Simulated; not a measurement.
## C$_{2}$H$_{3}$ClNSi: molecular dynamics (part 1 of 2)

System: C$_{2}$H$_{3}$ClNSi, multiplicity 2, SMILES [C]#C[SiH](N)Cl.
Method: UKS BLYP/6-31G*.

The geometry comes from this level: PBE0-D4/def2-TZVP. Figures and captions count atoms from 1; the log counts them from 0 in places.

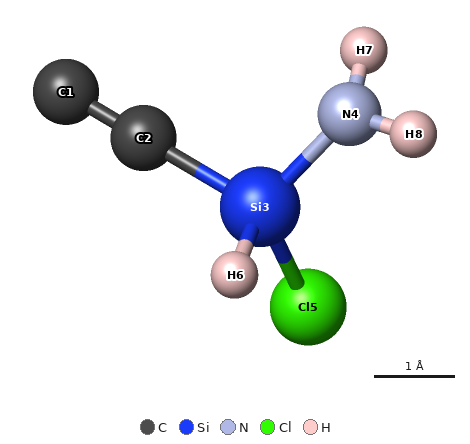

*The structure as given in the input (ball-and-stick view, seen at a tilt; atoms are numbered from 1 in the order of the input).*

Input file:
```yaml
crystal:
  periodic: [false, false, false]
  atoms:
    - {symbol: C, position_ang: [2.448698, -0.587217, 1.393410]}
    - {symbol: C, position_ang: [1.422287, -0.157198, 0.914274]}
    - {symbol: Si, position_ang: [-0.129159, 0.478463, 0.200195]}
    - {symbol: N, position_ang: [-0.859462, -0.785888, -0.657302]}
    - {symbol: Cl, position_ang: [0.391047, 2.126369, -0.922336]}
    - {symbol: H, position_ang: [-1.053073, 0.964273, 1.241310]}
    - {symbol: H, position_ang: [-0.314324, -1.385760, -1.255155]}
    - {symbol: H, position_ang: [-1.813715, -0.710042, -0.970197]}
basis:
  gaussian: {orbitals: "6-31G*"}
magnetization: {spin_polarized: true, initial_magnetization: 1}
hamiltonian: {xc: {name: BLYP}}
md: {timestep: 0.5 fs, n_steps: 50, ensemble: nvt_langevin, temperature: 700, initial_velocities: maxwell_boltzmann, friction: 0.01, seed: 687}
```

Run on 4 threads of Arm Neoverse V1, 23 GiB of memory available, shared host.

Launch command:
```bash
dft run in.yaml --threads 4 --pin off --events-out ev --progress --plain --max-ram 10444MiB
```

Log:
```
Functional definition: BLYP
  name "BLYP"
  cite "Becke, Phys. Rev. A 38, 3098 (1988) doi:10.1103/PhysRevA.38.3098"
  cite "Lee, Yang & Parr, Phys. Rev. B 37, 785 (1988) doi:10.1103/PhysRevB.37.785"
  parameter beta = 0.0042
  parameter a = 0.04918
  parameter b = 0.132
  parameter c = 0.2533
  parameter d = 0.349
  exchange = b88_x(beta = beta)
  correlation = lyp_c(a = a, b = b, c = c, d = d)
1063 factors; their error is unknown
mean field evaluation 1: about -23985.4739 eV, gradient 6.0e1 eV
mean field evaluation 2: about -23754.4849 eV, gradient 1.6e2 eV
mean field evaluation 4: about -23990.7334 eV, gradient 5.0e1 eV
mean field evaluation 8: about -24007.7800 eV, gradient 1.1e0 eV
mean field evaluation 16: about -24007.7235 eV, gradient 6.0e-3 eV
mean field evaluation 32: about -24007.7235 eV, gradient 2.0e-5 eV
mean field evaluation 64: about -24006.5842 eV, gradient 6.5e0 eV
mean field -24007.72345573 eV, -882.2675639786 hartree, gradient 3.1e-6 eV, S^2 0.763947; 10 other end points of the search recorded, 0 dependent functions left out
the calculation of the forces begins
reference -24007.72378270 eV, -882.2675759945 hartree; 27, 26 occupied and 62, 63 virtual orbitals, 1063 factors
md step     0: t =     0.00 fs  T =   612.5 K  F+E_penalty+E_count = -24007.72345573 eV  E_kin = 0.633374 eV  (204 SCF iters)
these checks for a lower state are left out or cut short: starts, cluster_reference, orbital_swaps, neighbouring_geometries, increment
1063 factors; their error is unknown
mean field -24007.67536777 eV, -882.2657967787 hartree, gradient 6.6e-6 eV, S^2 0.763715; 0 other end points of the search recorded, 0 dependent functions left out
the calculation of the forces begins
reference -24007.67569465 eV, -882.2658087915 hartree; 27, 26 occupied and 62, 63 virtual orbitals, 1063 factors
md step     1: t =     0.50 fs  T =   479.3 K  F+E_penalty+E_count = -24007.67536777 eV  E_kin = 0.495616 eV  (66 SCF iters)
[... from here on the SCF iterations and repeated set-up lines of each step are left out, up to the last step ...]
md step     2: t =     1.00 fs  T =   435.7 K  F+E_penalty+E_count = -24007.61519981 eV  E_kin = 0.450589 eV  (72 SCF iters)
md step     3: t =     1.50 fs  T =   388.6 K  F+E_penalty+E_count = -24007.56176673 eV  E_kin = 0.401872 eV  (56 SCF iters)
md step     4: t =     2.00 fs  T =   354.2 K  F+E_penalty+E_count = -24007.53592288 eV  E_kin = 0.366249 eV  (70 SCF iters)
md step     5: t =     2.50 fs  T =   373.5 K  F+E_penalty+E_count = -24007.54023584 eV  E_kin = 0.386208 eV  (71 SCF iters)
md step     6: t =     3.00 fs  T =   382.2 K  F+E_penalty+E_count = -24007.55875352 eV  E_kin = 0.395179 eV  (69 SCF iters)
md step     7: t =     3.50 fs  T =   398.1 K  F+E_penalty+E_count = -24007.57714280 eV  E_kin = 0.411621 eV  (69 SCF iters)
md step     8: t =     4.00 fs  T =   398.3 K  F+E_penalty+E_count = -24007.58269438 eV  E_kin = 0.411882 eV  (70 SCF iters)
md step     9: t =     4.50 fs  T =   364.4 K  F+E_penalty+E_count = -24007.57043184 eV  E_kin = 0.376802 eV  (78 SCF iters)
md step    10: t =     5.00 fs  T =   353.4 K  F+E_penalty+E_count = -24007.54445760 eV  E_kin = 0.365400 eV  (66 SCF iters)
md step    11: t =     5.50 fs  T =   335.2 K  F+E_penalty+E_count = -24007.51170138 eV  E_kin = 0.346661 eV  (66 SCF iters)
md step    12: t =     6.00 fs  T =   320.1 K  F+E_penalty+E_count = -24007.48010244 eV  E_kin = 0.331018 eV  (75 SCF iters)
md step    13: t =     6.50 fs  T =   291.0 K  F+E_penalty+E_count = -24007.45627351 eV  E_kin = 0.300877 eV  (60 SCF iters)
md step    14: t =     7.00 fs  T =   288.4 K  F+E_penalty+E_count = -24007.44714447 eV  E_kin = 0.298246 eV  (64 SCF iters)
md step    15: t =     7.50 fs  T =   277.5 K  F+E_penalty+E_count = -24007.45647310 eV  E_kin = 0.286927 eV  (63 SCF iters)
md step    16: t =     8.00 fs  T =   276.8 K  F+E_penalty+E_count = -24007.48127196 eV  E_kin = 0.286283 eV  (62 SCF iters)
md step    17: t =     8.50 fs  T =   318.1 K  F+E_penalty+E_count = -24007.51459018 eV  E_kin = 0.328940 eV  (54 SCF iters)
md step    18: t =     9.00 fs  T =   320.4 K  F+E_penalty+E_count = -24007.54662310 eV  E_kin = 0.331323 eV  (54 SCF iters)
md step    19: t =     9.50 fs  T =   344.5 K  F+E_penalty+E_count = -24007.56906920 eV  E_kin = 0.356215 eV  (54 SCF iters)
md step    20: t =    10.00 fs  T =   337.6 K  F+E_penalty+E_count = -24007.57803218 eV  E_kin = 0.349084 eV  (55 SCF iters)
md step    21: t =    10.50 fs  T =   377.8 K  F+E_penalty+E_count = -24007.57653636 eV  E_kin = 0.390628 eV  (55 SCF iters)
md step    22: t =    11.00 fs  T =   380.8 K  F+E_penalty+E_count = -24007.57329325 eV  E_kin = 0.393794 eV  (53 SCF iters)
md step    23: t =    11.50 fs  T =   350.7 K  F+E_penalty+E_count = -24007.57809105 eV  E_kin = 0.362686 eV  (54 SCF iters)
md step    24: t =    12.00 fs  T =   371.4 K  F+E_penalty+E_count = -24007.60265963 eV  E_kin = 0.384095 eV  (53 SCF iters)
md step    25: t =    12.50 fs  T =   414.8 K  F+E_penalty+E_count = -24007.64877260 eV  E_kin = 0.428885 eV  (54 SCF iters)
md step    26: t =    13.00 fs  T =   459.9 K  F+E_penalty+E_count = -24007.69865067 eV  E_kin = 0.475530 eV  (53 SCF iters)
md step    27: t =    13.50 fs  T =   552.6 K  F+E_penalty+E_count = -24007.73750398 eV  E_kin = 0.571445 eV  (48 SCF iters)
md step    28: t =    14.00 fs  T =   620.1 K  F+E_penalty+E_count = -24007.75401146 eV  E_kin = 0.641204 eV  (53 SCF iters)
md step    29: t =    14.50 fs  T =   593.8 K  F+E_penalty+E_count = -24007.74697970 eV  E_kin = 0.614024 eV  (49 SCF iters)
md step    30: t =    15.00 fs  T =   595.0 K  F+E_penalty+E_count = -24007.72554301 eV  E_kin = 0.615316 eV  (47 SCF iters)
md step    31: t =    15.50 fs  T =   591.8 K  F+E_penalty+E_count = -24007.69799072 eV  E_kin = 0.612000 eV  (51 SCF iters)
md step    32: t =    16.00 fs  T =   577.0 K  F+E_penalty+E_count = -24007.67422352 eV  E_kin = 0.596667 eV  (46 SCF iters)
md step    33: t =    16.50 fs  T =   550.4 K  F+E_penalty+E_count = -24007.66248374 eV  E_kin = 0.569145 eV  (45 SCF iters)
md step    34: t =    17.00 fs  T =   508.0 K  F+E_penalty+E_count = -24007.66600161 eV  E_kin = 0.525317 eV  (46 SCF iters)
md step    35: t =    17.50 fs  T =   541.6 K  F+E_penalty+E_count = -24007.68090046 eV  E_kin = 0.560055 eV  (46 SCF iters)
md step    36: t =    18.00 fs  T =   575.2 K  F+E_penalty+E_count = -24007.70180925 eV  E_kin = 0.594809 eV  (46 SCF iters)
md step    37: t =    18.50 fs  T =   611.0 K  F+E_penalty+E_count = -24007.72244654 eV  E_kin = 0.631784 eV  (47 SCF iters)
md step    38: t =    19.00 fs  T =   614.3 K  F+E_penalty+E_count = -24007.73239175 eV  E_kin = 0.635252 eV  (47 SCF iters)
md step    39: t =    19.50 fs  T =   651.9 K  F+E_penalty+E_count = -24007.72796831 eV  E_kin = 0.674153 eV  (44 SCF iters)
md step    40: t =    20.00 fs  T =   606.8 K  F+E_penalty+E_count = -24007.70814357 eV  E_kin = 0.627436 eV  (44 SCF iters)
md step    41: t =    20.50 fs  T =   594.8 K  F+E_penalty+E_count = -24007.67440816 eV  E_kin = 0.615110 eV  (44 SCF iters)
md step    42: t =    21.00 fs  T =   583.1 K  F+E_penalty+E_count = -24007.64000447 eV  E_kin = 0.602954 eV  (44 SCF iters)
md step    43: t =    21.50 fs  T =   559.2 K  F+E_penalty+E_count = -24007.62401667 eV  E_kin = 0.578236 eV  (45 SCF iters)
md step    44: t =    22.00 fs  T =   560.6 K  F+E_penalty+E_count = -24007.63223433 eV  E_kin = 0.579665 eV  (46 SCF iters)
md step    45: t =    22.50 fs  T =   560.2 K  F+E_penalty+E_count = -24007.65564702 eV  E_kin = 0.579266 eV  (46 SCF iters)
md step    46: t =    23.00 fs  T =   548.7 K  F+E_penalty+E_count = -24007.67801257 eV  E_kin = 0.567388 eV  (45 SCF iters)
md step    47: t =    23.50 fs  T =   562.6 K  F+E_penalty+E_count = -24007.68971731 eV  E_kin = 0.581743 eV  (46 SCF iters)
md step    48: t =    24.00 fs  T =   528.0 K  F+E_penalty+E_count = -24007.68516936 eV  E_kin = 0.546026 eV  (46 SCF iters)
md step    49: t =    24.50 fs  T =   501.5 K  F+E_penalty+E_count = -24007.66355549 eV  E_kin = 0.518625 eV  (46 SCF iters)
these checks for a lower state are left out or cut short: starts, cluster_reference, orbital_swaps, neighbouring_geometries, increment
1063 factors; their error is unknown
mean field evaluation 640: about -24007.6281 eV, gradient 1.4e-5 eV
mean field -24007.62814767 eV, -882.2640614720 hartree, gradient 1.6e-5 eV, S^2 0.757182; 0 other end points of the search recorded, 0 dependent functions left out
the calculation of the forces begins
reference -24007.62847718 eV, -882.2640735812 hartree; 27, 26 occupied and 62, 63 virtual orbitals, 1063 factors
1063 factors; their error is unknown
mean field evaluation 672: about -24006.5257 eV, gradient 9.1e0 eV
mean field evaluation 704: about -24007.2194 eV, gradient 4.0e-1 eV
mean field -24007.62814767 eV, -882.2640614720 hartree, gradient 1.6e-5 eV, S^2 0.757182; 8 other end points of the search recorded, 0 dependent functions left out
the calculation of the forces begins
reference -24007.62847718 eV, -882.2640735812 hartree; 27, 26 occupied and 62, 63 virtual orbitals, 1063 factors
md step    50: t =    25.00 fs  T =   466.2 K  F+E_penalty+E_count = -24007.62814767 eV  E_kin = 0.482048 eV  (204 SCF iters)
```

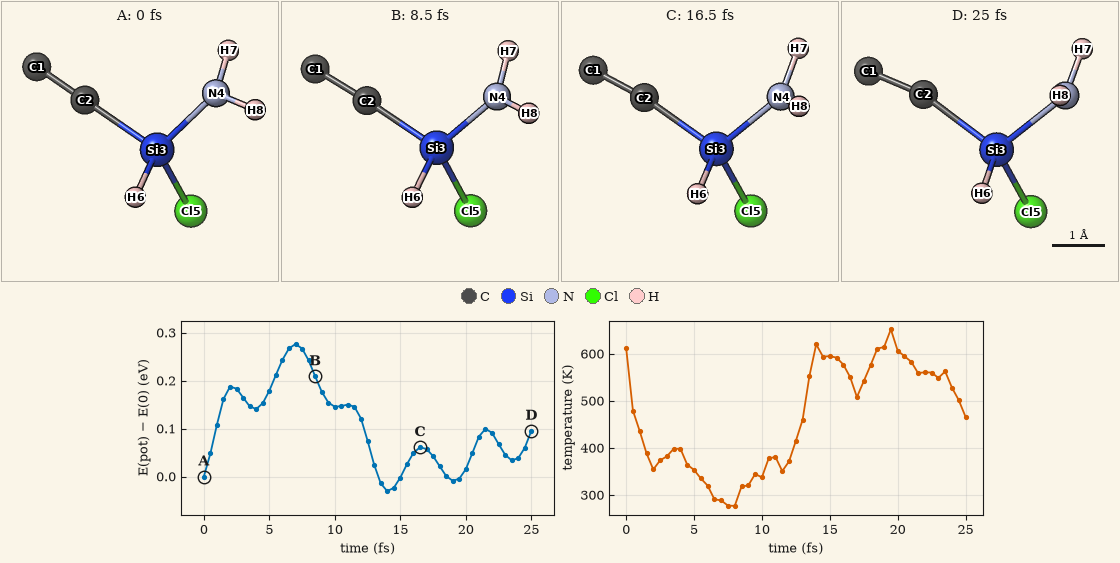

*Frames of the molecular dynamics (ball-and-stick, seen at a tilt) above the curves, on which the letters mark them.*

The trajectory kept here has 51 frames over 25 fs. The temperature starts at 612 K, ranges from 277 to 652 K and averages 559 K over the second half. The potential energy ends 0.095 eV above its first value. After an unweighted best fit of the last frame on the first, the root-mean-square displacement is 0.32 Å, and H8 has moved furthest (0.65 Å).

```
Total energy: -24007.62847718 eV, -882.2640735812 hartree
Atom 0 at     2.488002    -0.533655     1.555786 Å, force    -1.177848     0.336219    -0.606662 eV/Å
Atom 1 at     1.368063    -0.298106     0.974511 Å, force     0.148102    -0.013713     0.097259 eV/Å
Atom 2 at    -0.136578     0.506851     0.197670 Å, force    -0.341388    -1.801097    -0.021624 eV/Å
Atom 3 at    -1.113609    -0.740239    -0.754982 Å, force    -0.121691     0.557154     1.589068 eV/Å
Atom 4 at     0.444760     2.122690    -0.933310 Å, force     0.070356     0.259296    -0.334913 eV/Å
Atom 5 at    -1.208387     0.930997     1.148520 Å, force     0.273582     0.079107     0.040040 eV/Å
Atom 6 at    -0.719457    -1.484476    -1.355002 Å, force    -0.129524     0.316604     0.354090 eV/Å
Atom 7 at    -1.933339    -1.077620    -0.152782 Å, force     1.278412     0.266430    -1.117257 eV/Å
Dipole moment:    -0.642804    -0.435100    -0.176665 e Å
```

Trajectory as extended XYZ (Å, eV, eV/Å), 25 of the 51 frames kept, from step=0 to step=50:
```
8
Properties=species:S:1:pos:R:3:forces:R:3 step=0 time_fs=0.0 energy=-24007.72346 temperature=612.5
C     2.4487   -0.5872    1.3934    1.8615  -0.8194   0.8783
C     1.4223   -0.1572    0.9143   -1.5958   0.7400  -0.7269
Si   -0.1292    0.4785    0.2002    0.1547  -0.0667   0.6497
N    -0.8595   -0.7859   -0.6573   -0.1936  -0.3419   0.1193
Cl    0.3910    2.1264   -0.9223    0.2119   0.7657  -0.4874
H    -1.0531    0.9643    1.2413   -0.1623   0.0678   0.1352
H    -0.3143   -1.3858   -1.2552    0.3176  -0.3626  -0.3697
H    -1.8137   -0.7100   -0.9702   -0.5938   0.0170  -0.1984
8
Properties=species:S:1:pos:R:3:forces:R:3 step=2 time_fs=1.0 energy=-24007.61520 temperature=435.7
C     2.4402   -0.5816    1.3924    2.7757  -1.1726   1.3042
C     1.4216   -0.1608    0.9144   -2.4569   1.0356  -1.1505
Si   -0.1261    0.4742    0.1971    0.4420   0.1168   0.6673
N    -0.8675   -0.7749   -0.6555    1.4644  -0.4314   0.7196
Cl    0.3935    2.1224   -0.9223    0.2311   0.7908  -0.5360
H    -1.0211    0.9725    1.2365   -0.3781   0.1432   0.3397
H    -0.3157   -1.3761   -1.2382    0.2778  -0.5210  -0.5373
H    -1.7967   -0.6936   -0.9249   -2.3561   0.0385  -0.8069
8
Properties=species:S:1:pos:R:3:forces:R:3 step=4 time_fs=2.0 energy=-24007.53592 temperature=354.2
C     2.4356   -0.5762    1.3924    3.1254  -1.2899   1.4667
C     1.4182   -0.1632    0.9140   -2.6910   1.0819  -1.2825
Si   -0.1225    0.4702    0.1942    0.5694   0.3535   0.7231
N    -0.8739   -0.7645   -0.6537    2.1561  -0.5573   0.8082
Cl    0.3959    2.1184   -0.9227    0.2549   0.8175  -0.5805
H    -0.9973    0.9814    1.2329   -0.5096   0.1855   0.4665
H    -0.3123   -1.3686   -1.2242    0.1048  -0.5622  -0.5955
H    -1.8014   -0.6806   -0.8839   -3.0101  -0.0290  -1.0061
8
Properties=species:S:1:pos:R:3:forces:R:3 step=6 time_fs=3.0 energy=-24007.55875 temperature=382.2
C     2.4325   -0.5727    1.3939    3.0124  -1.2165   1.4122
C     1.4123   -0.1657    0.9127   -2.4117   0.9162  -1.1676
Si   -0.1188    0.4664    0.1926    0.5411   0.6767   0.8210
N    -0.8792   -0.7535   -0.6520    1.0725  -0.6483   0.3466
Cl    0.3992    2.1153   -0.9237    0.2686   0.8234  -0.5993
H    -0.9815    0.9881    1.2350   -0.5412   0.1883   0.4862
H    -0.3079   -1.3637   -1.2133   -0.1549  -0.5020  -0.5595
H    -1.8352   -0.6694   -0.8520   -1.7868  -0.2378  -0.7395
8
Properties=species:S:1:pos:R:3:forces:R:3 step=8 time_fs=4.0 energy=-24007.58269 temperature=398.3
C     2.4313   -0.5717    1.3969    2.3603  -0.9330   1.0982
C     1.4040   -0.1668    0.9103   -1.5384   0.5079  -0.7576
Si   -0.1156    0.4622    0.1917    0.4093   1.1055   0.9591
N    -0.8838   -0.7429   -0.6497   -0.6770  -0.8470  -0.2847
Cl    0.4026    2.1127   -0.9247    0.2720   0.8133  -0.6061
H    -0.9701    0.9960    1.2413   -0.5032   0.1469   0.4190
H    -0.3080   -1.3627   -1.2087   -0.4342  -0.3518  -0.4345
H    -1.8846   -0.6613   -0.8273    0.1111  -0.4417  -0.3934
```

The run behind this (8 atoms in its input) needed 96 s of wall time on 4 threads of Arm Neoverse V1. The machine was shared with other jobs. The program was a development build.
